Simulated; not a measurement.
# TiO₂: thermopower of holes and electrons

Anatase (TiO₂), tetragonal, space group I4₁/amd (No. 141); a = 3.784 Å and c = 9.515 Å. Bands from the unnamed code (r²SCAN, 16 × 16 × 16 k-points) were interpolated to a fine mesh. Transport follows from them with one relaxation time τ for all states and with bands that stay as they are when carriers are added. The run uses the measured cell.

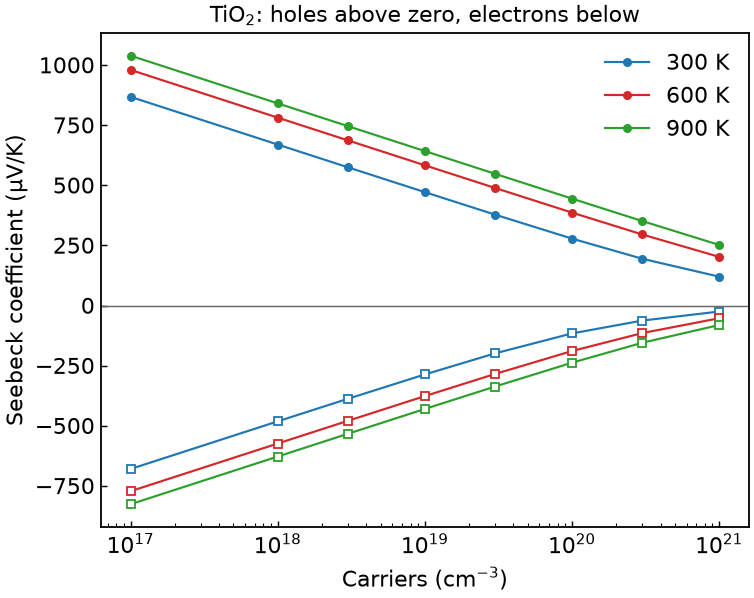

At 300 K and 10²⁰ carriers per cm³, S is 278 µV/K for holes and −116 µV/K for electrons. The larger value goes with the band edge that holds more states: the density-of-states masses at 300 K are 4.1 m_e for holes and 0.93 m_e for electrons, all valleys counted. Between 10¹⁸ and 10¹⁹ cm⁻³ |S| of holes falls by 198 µV/K, close to (k_B/e) ln 10 = 198 µV/K, the step per tenfold doping when carriers are few enough for Boltzmann statistics. From 10²⁰ to 10²¹ cm⁻³ |S| of holes falls by only 158 µV/K; at the heavier doping the Fermi level lies 0.08 eV inside the band. Heating from 300 to 900 K raises |S| at every doping shown.

Unless a measurement is named, the values are calculated.

Wall times in the study that this comes from, which may hold more runs than are used here (unnamed code, r2SCAN, TiO2, 6 atoms, k-mesh 10×10×10, cutoff 500 eV), all on 4 threads of Arm Neoverse V2, shared host:

| run | dense mesh | runs | wall time |
| --- | --- | --- | --- |
| SCF | – | 1 | 9.9 s |
| SCF, dense-mesh levels and bands, from a saved state | 16×16×16 | 1 | 21 s |
| SCF and states at listed k-points, from a saved state | – | 2 | 6.4 to 12 s each |
